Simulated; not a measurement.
**Single-point calculation, with input and output: GeI$_{2}$**

- system: GeI$_{2}$ (P-3m1, 3 atoms in the cell)
- method: DFT PBEsol, spin-orbit coupling, plane waves, PAW

The structure derives from an entry of the Crystallography Open Database. Figures and captions count atoms from 1; the log counts them from 0 in places.

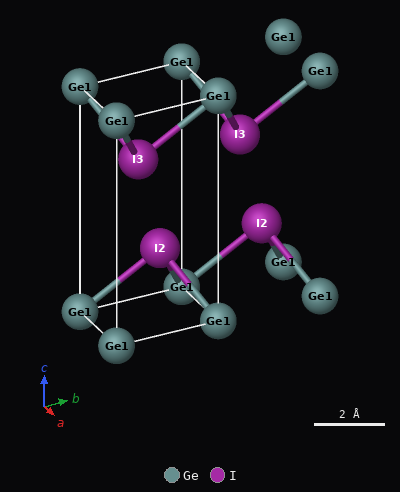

Fig. 1: The input geometry (ball-and-stick view of the cell of the calculation, repeated 1 × 2 × 1, seen slightly off an axis; atoms are numbered from 1 in the order of the input). Near neighbours in the crystal (not all of them lie inside the picture): Ge has 6 I at 2.96 Å; I has 3 Ge at 2.96 Å.

## Input file
```yaml
crystal:
  lattice:
    - [4.1499645464, 0.0, 0.0]
    - [-2.0749822732, 3.593974722, 0.0]
    - [0.0, 0.0, 6.7248199698]
  atoms:
    - { symbol: Ge, position: [0.0, 0.0, 0.0] }
    - { symbol: I, position: [0.3333333333, 0.6666666667, 0.259106935] }
    - { symbol: I, position: [0.6666666667, 0.3333333333, 0.740893065] }
basis:
  ecutwfc: 420
  ecutrho_ratio: 4
kpoints:
  mp_grid: { grid: [8, 8, 4] }
hamiltonian:
  xc: pbesol
scf:
  occupations: { method: gaussian, width: 0.05 }
output:
  forces: true
  stress: true
  eigenvalues: true
  populations: true
  eigenstates:
    kpoints:
      - [0.0, 0.0, -0.5]
      - [0.007925848, -0.003962924, -0.5]
      - [-0.007925848, 0.003962924, -0.5]
      - [0.0, 0.006863986, -0.5]
      - [0.0, -0.006863986, -0.5]
      - [0.0, 0.0, -0.48715654]
      - [0.0, 0.0, -0.51284346]
      - [0.005604421, 0.002051361, -0.5]
      - [-0.005604421, -0.002051361, -0.5]
      - [0.005604421, -0.002802211, -0.490918302]
      - [-0.005604421, 0.002802211, -0.509081698]
      - [0.0, 0.004853571, -0.490918302]
      - [0.0, -0.004853571, -0.509081698]
      - [0.004575991, 0.001674929, -0.492584825]
      - [-0.004575991, -0.001674929, -0.507415175]
      - [0.0, 0.0, -0.5]
      - [0.007925848, -0.003962924, -0.5]
      - [-0.007925848, 0.003962924, -0.5]
      - [0.0, 0.006863986, -0.5]
      - [0.0, -0.006863986, -0.5]
      - [0.0, 0.0, -0.48715654]
      - [0.0, 0.0, -0.51284346]
      - [0.005604421, 0.002051361, -0.5]
      - [-0.005604421, -0.002051361, -0.5]
      - [0.005604421, -0.002802211, -0.490918302]
      - [-0.005604421, 0.002802211, -0.509081698]
      - [0.0, 0.004853571, -0.490918302]
      - [0.0, -0.004853571, -0.509081698]
      - [0.004575991, 0.001674929, -0.492584825]
      - [-0.004575991, -0.001674929, -0.507415175]
    de_dk: true
    e_range: [-1.414478723904, 1.414478723903]
magnetization:
  noncollinear: true
  spin_orbit: true
```

Machine: 4 threads of Arm Neoverse V1, 112 GiB of memory available, shared host.

Command:
```bash
dft run input.yaml --threads 4 --pin off --max-ram 9216MiB --backend cpu --events-out ev --progress --plain --runs-dir out
```

## The program's output
```
Engine: dft, aarch64-unknown-linux-gnu
Pseudopotentials: kind: paw_fr
Pseudopotential: Ge, paw_fr, valence charge 14, recommended cutoff 420 eV (normal), Ge.paw#standard-fr
Pseudopotential: I, paw_fr, valence charge 17, recommended cutoff 420 eV (normal), I.paw#standard-fr
Functional definition: PBEsol
  exchange = pbesol_x
  correlation = pbesol_c
non-collinear run that drives no moment, with spin-orbit: no starting moment large enough to seed its density (crystal.atoms[].spin), no starting occupations that ask for one, no magnetisation constraint and no magnetic field, so the semilocal B_xc is pinned to zero
Crystal: 3 atoms, lattice volume = 100.300 Å³
Basis set: ecut = 420 eV, 1949 PW (Γ), exchange–correlation on 60×60×90 points (8 copies of the dense FFT grid, shifted against one another)
Bands: 58, of which v1, the nominal top of the filled ones, is band 48 counted from 1 (47 counted from 0)
Symmetry: 12 space group operations + 12 with time reversal
Magnetic group: BNS 164.86 (UNI 1316), of the structure as read, at distance tolerance 4.6e-5 Å
k-points: 35 of 256
Projection manifold: j_resolved (fully-relativistic pseudo-atomic orbitals)
Non-local potential: Ge, projectors of the file, l = 0: 2, l = 1: 4, l = 2: 6, l = 3: 2
Non-local potential: I, projectors of the file, l = 0: 2, l = 1: 4, l = 2: 4, l = 3: 4
PAW form: soft (Blöchl's): semilocal exchange-correlation on the pseudo side does not see the compensation charge
PAW frozen core: Ge, regenerated for the run's functional, and the local potential with it (the file was generated under x = pbe(κ = 0.804, μ = 0.2195149727645171), c = pbe(β = 0.06672455060314922))
PAW frozen core: I, regenerated for the run's functional, and the local potential with it (the file was generated under x = pbe(κ = 0.804, μ = 0.2195149727645171), c = pbe(β = 0.06672455060314922))
PAW one-centre angular grid: Ge, 590 points (default); XC on 64 Gauss nodes
PAW one-centre angular grid: I, 590 points (default); XC on 64 Gauss nodes
Initial density: superposition of atomic densities (chi_scale 0.1, normalization cell, long waves kept (reshape's long-wave potential 0.16 eV rms))
Initial wavefunctions: pseudopotential atomic-orbital guess
Functional: x = pbesol(κ = 0.804, μ = 0.12345679012345678), c = pbesol(β = 0.046)
SCF iter   1: F=—  HF=-19126.169848 eV  |F-HF|=—  |Δ(HF+E_count)|=         —  Δρ=3.45e-2  dr2=4.36e0  dr2_m=0.00e0 (ungated)  ethr=3.10e-3  |M|=0.00e0 ∫|m|=0.00e0 μB  |m|>n=0.0e0 m-floor=0.0e0 τ_xc=0.0e0  β_m=0.30  ⟨swp⟩=11.3  Hψ=5880  notcnv=0
preconditioner: auto → Resta (q_TF=auto, 2.413 Å⁻¹)  ε∞=3.9  [insulator: Δε(μ)=0.993 eV  Ē_g=9.191 eV  σ=0.050 eV  W_gap=1.00  n_scr=22 (ndim 8)  ℏωp=15.7 eV  f_vac=0.046  D(μ)=0.00/eV (n_scr^D=0)  ε∞_Penn≈3.9]
spin=Noncollinear: Resta preconditioning applied to the charge; magnetization (m_x, m_y, m_z) channels mix plain (no charge-response kernel on spin).
SCF iter   2: F=—  HF=-19125.367200 eV  |F-HF|=—  |Δ(HF+E_count)|=   8.03e-1  Δρ=1.83e-2  dr2=1.09e0  dr2_m=0.00e0 (ungated)  ethr=3.10e-3  |M|=0.00e0 ∫|m|=0.00e0 μB  |m|>n=0.0e0 m-floor=0.0e0 τ_xc=0.0e0  β_m=0.44  ⟨swp⟩=3.4  Hψ=1631  notcnv=0  defer=118
SCF iter   3: F=—  HF=-19125.113980 eV  |F-HF|=—  |Δ(HF+E_count)|=   2.53e-1  Δρ=5.08e-3  dr2=2.24e-2  dr2_m=0.00e0 (ungated)  ethr=2.27e-3  |M|=0.00e0 ∫|m|=0.00e0 μB  |m|>n=0.0e0 m-floor=0.0e0 τ_xc=0.0e0  β_m=0.55  ⟨swp⟩=3.0  Hψ=1351  notcnv=0  defer=118
SCF iter   4: F=—  HF=-19125.113055 eV  |F-HF|=—  |Δ(HF+E_count)|=   9.25e-4  Δρ=1.79e-3  dr2=3.38e-3  dr2_m=0.00e0 (ungated)  ethr=4.66e-5  |M|=0.00e0 ∫|m|=0.00e0 μB  |m|>n=0.0e0 m-floor=0.0e0 τ_xc=0.0e0  β_m=0.67  ⟨swp⟩=2.1  Hψ=1786  notcnv=0  defer=116
SCF iter   5: F=—  HF=-19125.113656 eV  |F-HF|=—  |Δ(HF+E_count)|=   6.01e-4  Δρ=4.07e-4  dr2=2.08e-4  dr2_m=0.00e0 (ungated)  ethr=7.04e-6  |M|=0.00e0 ∫|m|=0.00e0 μB  |m|>n=0.0e0 m-floor=0.0e0 τ_xc=0.0e0  β_m=0.80  ⟨swp⟩=2.0  Hψ=1427  notcnv=0  defer=116
SCF iter   6: F=—  HF=-19125.113758 eV  |F-HF|=—  |Δ(HF+E_count)|=   1.02e-4  Δρ=1.17e-4  dr2=1.75e-5  dr2_m=0.00e0 (ungated)  ethr=4.32e-7  |M|=0.00e0 ∫|m|=0.00e0 μB  |m|>n=0.0e0 m-floor=0.0e0 τ_xc=0.0e0  β_m=0.90  ⟨swp⟩=2.0  Hψ=1382  notcnv=0  defer=116
SCF iter   7: F=—  HF=-19125.113784 eV  |F-HF|=—  |Δ(HF+E_count)|=   2.58e-5  Δρ=3.29e-5  dr2=1.87e-6  dr2_m=0.00e0 (ungated)  ethr=3.65e-8  |M|=0.00e0 ∫|m|=0.00e0 μB  |m|>n=0.0e0 m-floor=0.0e0 τ_xc=0.0e0  β_m=0.95  ⟨swp⟩=2.0  Hψ=1447  notcnv=0  defer=116
SCF iter   8: F=—  HF=-19125.113728 eV  |F-HF|=—  |Δ(HF+E_count)|=   5.54e-5  Δρ=8.52e-6  dr2=1.13e-7  dr2_m=0.00e0 (ungated)  ethr=3.90e-9  |M|=0.00e0 ∫|m|=0.00e0 μB  |m|>n=0.0e0 m-floor=0.0e0 τ_xc=0.0e0  β_m=0.97  ⟨swp⟩=2.0  Hψ=1452  notcnv=0  defer=116
SCF iter   9: F=—  HF=-19125.113728 eV  |F-HF|=—  |Δ(HF+E_count)|=   2.42e-7  Δρ=2.76e-6  dr2=1.13e-8  dr2_m=0.00e0 (ungated)  ethr=2.35e-10  |M|=0.00e0 ∫|m|=0.00e0 μB  |m|>n=0.0e0 m-floor=0.0e0 τ_xc=0.0e0  β_m=0.99  ⟨swp⟩=2.0  Hψ=1797  notcnv=0  defer=116
SCF iter  10: F=—  HF=-19125.113729 eV  |F-HF|=—  |Δ(HF+E_count)|=   1.48e-8  Δρ=8.92e-7  dr2=1.04e-9  dr2_m=0.00e0 (ungated)  ethr=2.36e-11  |M|=0.00e0 ∫|m|=0.00e0 μB  |m|>n=0.0e0 m-floor=0.0e0 τ_xc=0.0e0  β_m=0.97  ⟨swp⟩=2.0  Hψ=1797  notcnv=0  defer=116
SCF iter  11: F=—  HF=-19125.113729 eV  |F-HF|=—  |Δ(HF+E_count)|=  5.31e-10  Δρ=3.25e-7  dr2=1.35e-10  dr2_m=0.00e0 (ungated)  ethr=2.17e-12  |M|=0.00e0 ∫|m|=0.00e0 μB  |m|>n=0.0e0 m-floor=0.0e0 τ_xc=0.0e0  β_m=0.93  ⟨swp⟩=2.0  Hψ=1797  notcnv=0  defer=116
SCF iter  12: F=—  HF=-19125.113729 eV  |F-HF|=—  |Δ(HF+E_count)|=  5.82e-11  Δρ=9.22e-8  dr2=1.19e-11  dr2_m=0.00e0 (ungated)  ethr=1.00e-12  |M|=0.00e0 ∫|m|=0.00e0 μB  |m|>n=0.0e0 m-floor=0.0e0 τ_xc=0.0e0  β_m=0.96  ⟨swp⟩=2.0  Hψ=1395  notcnv=0  defer=116
SCF iter  13: F=-19125.113729 eV  HF=-19125.113729 eV  |F-HF|=3.64e-12  |Δ(HF+E_count)|=  1.82e-11  Δρ=1.62e-8  dr2=4.23e-13  dr2_m=0.00e0 (ungated)  ethr=1.00e-12  |M|=0.00e0 ∫|m|=0.00e0 μB  |m|>n=0.0e0 m-floor=0.0e0 τ_xc=0.0e0  ⟨swp⟩=15.0  Hψ=5092  notcnv=0
SCF 1 converged in 13 iterations: F = -19125.113729 eV  dr2 = 4.23e-13
  greatest PAW one-centre occupation: 0.999 electrons in one spin orbital (limit 2), on the I atom at site 1 (counted from 0), in its partial waves of l = 2
```

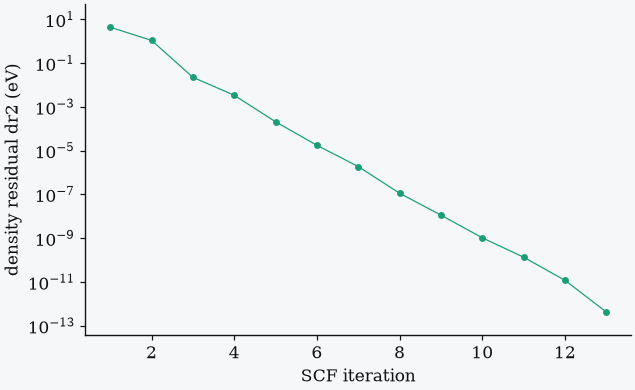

Fig. 2: Convergence of the self-consistent field: density residual dr2 against the SCF iteration. The residual falls at every step.

```
NSCF: frozen V_eff on 30 k-points
SCF converged after 13 iterations
Magnetization: |M| = 0.0000 μB,  M = (+0.0000, +0.0000, +0.0000) μB
Absolute magnetization: 0.0000 μB (∫|m|)
  site 0: m = (+0.0000, +0.0000, +0.0000) μB, |m| = 0.0000 μB  (R = 1.22 Å)
  site 1: m = (+0.0000, +0.0000, +0.0000) μB, |m| = 0.0000 μB  (R = 1.22 Å)
  site 2: m = (+0.0000, +0.0000, +0.0000) μB, |m| = 0.0000 μB  (R = 1.22 Å)
Free energy (F): -19125.113729 eV
Harris-Foulkes:  -19125.113729 eV  (|F-HF|=3.64e-12)
Internal energy: -19125.113729 eV  (E = F + TS)
E sigma→0 (E₀):  -19125.113729 eV
Fermi energy:    7.523281 eV
--- Per-component energies (eV) ---
  E_band       = -909.535556
  E_kinetic    = 488.092725
  E_local      = -6509.303710  (includes V_loc(G=0)·N_el)
  E_nonlocal   = 237.395690
  E_hartree    = 3164.478909
  E_xc         = -329.187526
  E_vxc        = -320.968058  (∫ρ·V_xc dr)
  E_paw        = -11451.408127  (= ΣΔE_a)
  E_vpaw       = -1133.710349  (= ΣTr[D̂ρ^β])
  E_aug_tail   = 0.000338  (compensation charges beyond the density's cutoff)
  E_ewald      = -4726.935012
  E_core_change = 1.752985  (= ΣΔE_core)
  E_smearing   = -0.000000  (= −TS)
  E_closure    = -0.000000  (closes the sum)
  Σ components = -19125.113729   (vs F -19125.113729, Δ=0.00e0)
--- Forces (eV/Å), atoms counted from 1 ---
  atom   1  Ge     0.00000000     0.00000000     0.00000000
  atom   2  I     -0.00000000    -0.00000000     0.00990821
  atom   3  I      0.00000000     0.00000000    -0.00990821
  max |Σ_I F_I| component: 0.00e0 eV/Å
--- Stress (GPa, compression-positive) ---
        0.843009      -0.000000       0.000000
        0.000000       0.843009      -0.000000
        0.000000      -0.000000       0.727492
  P = ⅓ Tr σ = 0.8045 GPa (8.045 kbar)
--- Band table (eV; the first three rows and the last of 35) ---
  k-point 0: bands = ["-38.9723", "-38.9723", "-38.9718", "-38.9718", "-38.9664", "-38.9664", "-38.9663", "-38.9663", "-37.2572", "-37.2572", "-37.2566", "-37.2566", "-37.2550", "-37.2550", "-37.2544", "-37.2544", "-37.2496", "-37.2496", "-37.2496", "-37.2496", "-18.1043", "-18.1043", "-18.1037", "-18.1037", "-17.5212", "-17.5212", "-17.5201", "-17.5201", "-17.5176", "-17.5176", "-6.7762", "-6.7762", "-5.7176", "-5.7176", "-0.6635", "-0.6635", "4.5865", "4.5865", "4.6613", "4.6613", "5.4891", "5.4891", "5.5550", "5.5550", "5.6522", "5.6522", "5.6862", "5.6862", "8.5907", "8.5907", "9.1043", "9.1043", "9.3429", "9.3429", "12.9848", "12.9848", "13.5315", "13.5315"]
  k-point 1: bands = ["-38.9722", "-38.9722", "-38.9718", "-38.9718", "-38.9664", "-38.9664", "-38.9663", "-38.9663", "-37.2571", "-37.2571", "-37.2567", "-37.2567", "-37.2549", "-37.2549", "-37.2544", "-37.2544", "-37.2496", "-37.2496", "-37.2496", "-37.2496", "-18.1043", "-18.1043", "-18.1037", "-18.1037", "-17.5212", "-17.5212", "-17.5201", "-17.5201", "-17.5176", "-17.5176", "-6.6889", "-6.6889", "-5.8636", "-5.8636", "-0.4354", "-0.4354", "4.0019", "4.0019", "4.8891", "4.8891", "5.0318", "5.0318", "5.4766", "5.4766", "5.7983", "5.7983", "6.3484", "6.3484", "8.4719", "8.4719", "8.9730", "8.9730", "9.2199", "9.2199", "12.8592", "12.8592", "13.6245", "13.6245"]
  k-point 2: bands = ["-38.9721", "-38.9721", "-38.9720", "-38.9720", "-38.9664", "-38.9664", "-38.9663", "-38.9663", "-37.2570", "-37.2570", "-37.2568", "-37.2568", "-37.2548", "-37.2548", "-37.2546", "-37.2546", "-37.2496", "-37.2496", "-37.2496", "-37.2496", "-18.1043", "-18.1043", "-18.1037", "-18.1037", "-17.5212", "-17.5212", "-17.5201", "-17.5201", "-17.5176", "-17.5176", "-6.5610", "-6.5610", "-6.0471", "-6.0471", "-0.1818", "-0.1818", "3.5487", "3.5487", "4.9135", "4.9135", "4.9764", "4.9764", "5.4342", "5.4342", "5.8761", "5.8761", "6.7088", "6.7088", "8.3378", "8.3378", "8.8512", "8.8512", "9.1016", "9.1016", "12.5602", "12.5602", "13.5455", "13.5455"]
  k-point 34: bands = ["-38.9720", "-38.9720", "-38.9720", "-38.9720", "-38.9661", "-38.9661", "-38.9660", "-38.9660", "-37.2567", "-37.2567", "-37.2567", "-37.2567", "-37.2547", "-37.2547", "-37.2547", "-37.2547", "-37.2491", "-37.2491", "-37.2490", "-37.2490", "-18.1047", "-18.1047", "-18.1030", "-18.1030", "-17.5217", "-17.5217", "-17.5206", "-17.5206", "-17.5161", "-17.5161", "-5.5488", "-5.5488", "-5.5211", "-5.5211", "-1.3267", "-1.3267", "2.1476", "2.1476", "2.5514", "2.5514", "2.9824", "2.9824", "5.0372", "5.0372", "5.2960", "5.2960", "6.2978", "6.2978", "9.3056", "9.3056", "9.4126", "9.4126", "10.0636", "10.0636", "13.0390", "13.0390", "13.3681", "13.3681"]
--- Löwdin populations: 3 sites ---
  site symbol       q [e]
     0     Ge     13.9258
     1      I     16.9854
     2      I     16.9854
  spilling = 0.002155 (of n_electrons = 48.000000)
```

## File populations.tsv
```
# site	symbol	l	j	q
# orbitals = lowdin
# n_electrons = 48.000000
# spilling = 0.002155
0	Ge	0_4S	0.5	1.978385
0	Ge	1_4P	0.5	0.674891
0	Ge	1_4P	1.5	1.272685
0	Ge	2_3D	1.5	3.999948
0	Ge	2_3D	2.5	5.999916
1	I	0_5S	0.5	1.919358
1	I	1_5P	0.5	1.752469
1	I	1_5P	1.5	3.314368
1	I	2_4D	1.5	3.999684
1	I	2_4D	2.5	5.999494
2	I	0_5S	0.5	1.919358
2	I	1_5P	0.5	1.752469
2	I	1_5P	1.5	3.314368
2	I	2_4D	1.5	3.999684
2	I	2_4D	2.5	5.999494
```

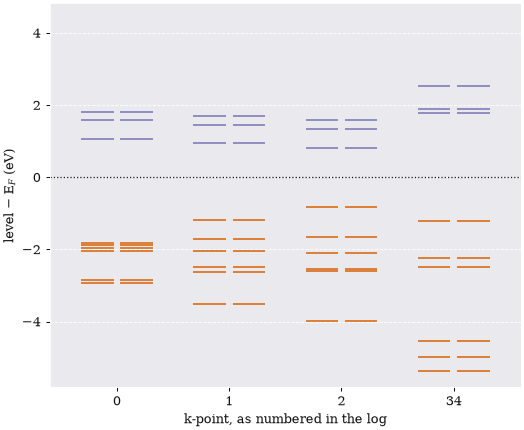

Fig. 3: Kohn–Sham levels near the Fermi level (dotted) at the few k-points that the log prints; levels within 0.02 eV of each other stand side by side. Among these points the highest filled and lowest empty levels are 1.63 eV apart, which is the gap on the mesh.

## Results in brief

```json
{"quantity": "outcome", "value": "converged"}
{"quantity": "space group (tolerance 0.01 Å)", "value": "P-3m1 (164)"}
{"quantity": "electrons treated", "value": "48"}
{"quantity": "free energy", "value": "−19125.1137 eV"}
{"quantity": "Fermi energy", "value": "7.523 eV"}
{"quantity": "gap on the k-point mesh", "value": "1.63 eV"}
{"quantity": "net moment of the cell", "value": "0.00 μB"}
{"quantity": "integrated absolute moment", "value": "0.00 μB"}
{"quantity": "pressure", "value": "0.80 GPa"}
{"quantity": "largest force (length of the vector)", "value": "0.010 eV/Å"}
{"quantity": "wall time", "value": "27 s (CPU time 1.7 min)"}
{"quantity": "peak memory", "value": "0.88 GiB"}
```
